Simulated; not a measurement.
## Electronic structure of HfO2 in real space

The calculation's input:

```
crystal:
  lattice:
    - [0.0, 2.546911419, 2.5216944743]
    - [2.4208266953, 0.0, 2.5216944743]
    - [2.4208266953, 2.546911419, 0.0]
  atoms:
    - { symbol: Hf, position: [0.0, 0.0, 0.0] }
    - { symbol: O, position: [0.25, 0.25, 0.25] }
    - { symbol: O, position: [0.75, 0.75, 0.75] }
basis:
  ecutwfc: 520.0
kpoints:
  mp_grid: { grid: [8, 8, 8] }
hamiltonian:
  xc: pbesol
scf:
  occupations: { method: gaussian, width: 0.05 }
output:
  forces: true
  stress: true
  eigenvalues: true
  write_density: true
  write_potential: true
  elf: true
  volumetric_format: npy
```

Launched as:

```sh
dft run input.yaml --threads 1 --pin off --max-ram 2048MiB --backend cpu --events-out ev --progress --plain --runs-dir out
```

Below, planes, directions and counts refer to the conventional cell (a = 4.84 Å, b = 5.04 Å, c = 5.09 Å, α = 90.00°, β = 90.00°, γ = 90.00°).

Space group Fmmm; changed on purpose from its base cell (normal strain along x -0.0400, normal strain along y +0.0100); computed pressure about 9 GPa in this cell.

All numbers below come from an electronic-structure code, DFT PBEsol, scalar-relativistic, plane waves, PAW.

Core electrons are frozen (PAW), and the valence fields are smoothed inside the atomic spheres.

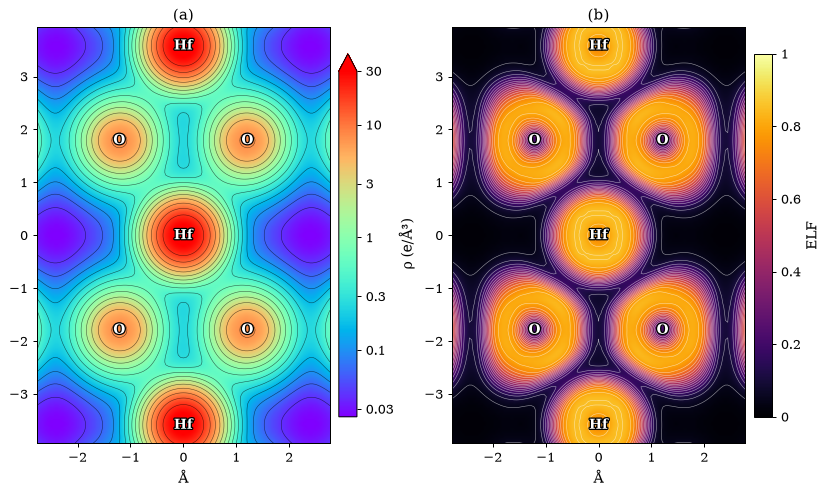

Figure 1. (a) valence charge density (pseudo); (b) electron localisation function on the (011̄) plane of the conventional cell.

### Read the bonding off the picture.

- The plane passes through Hf and O nuclei.
- Hf–O (2.16 Å): ρ at the midpoint is about 0.63 e/Å³; the ELF peaks at about 0.85 in the valence shell of O, 0.6 Å from its nucleus, and drops to about 0.15 between the two atoms: no shared electron pair shows on this line.
- Between the atoms the lowest density in this plane is 0.03 e/Å³.
- The features right at Hf lie inside the PAW spheres, where the map follows smoothed inner orbitals and isn't to be read closely.

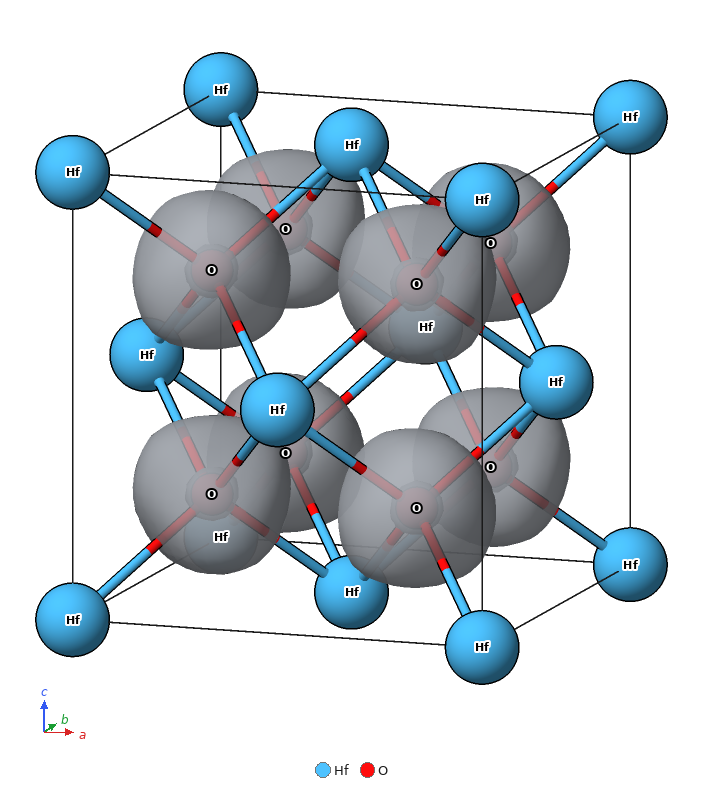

Figure 2. Isosurface of the electron localisation function at 0.6 (grey), seen slightly off an axis. Core shells and regions of very low density are left out. Sticks mark near contacts.

### What do the ELF domains correspond to?

At this value the surface marks out eight regions wrapped around O (the valence shell of each), counted in one cell of 12 atoms. Any copies at cell faces, edges or corners count once.

### Does the calculation give a band gap?

It is gapped, with a Kohn–Sham gap of 3.2 eV on the k-point mesh (the band edges may lie off the mesh, which would make the gap smaller).

The PBEsol single point behind this (3 atoms in its input) took 2.1 s (wall time) on one thread of AMD EPYC 9R45 (Zen 5), with a peak memory of 0.43 GiB. The host was shared, and the program was a development build.
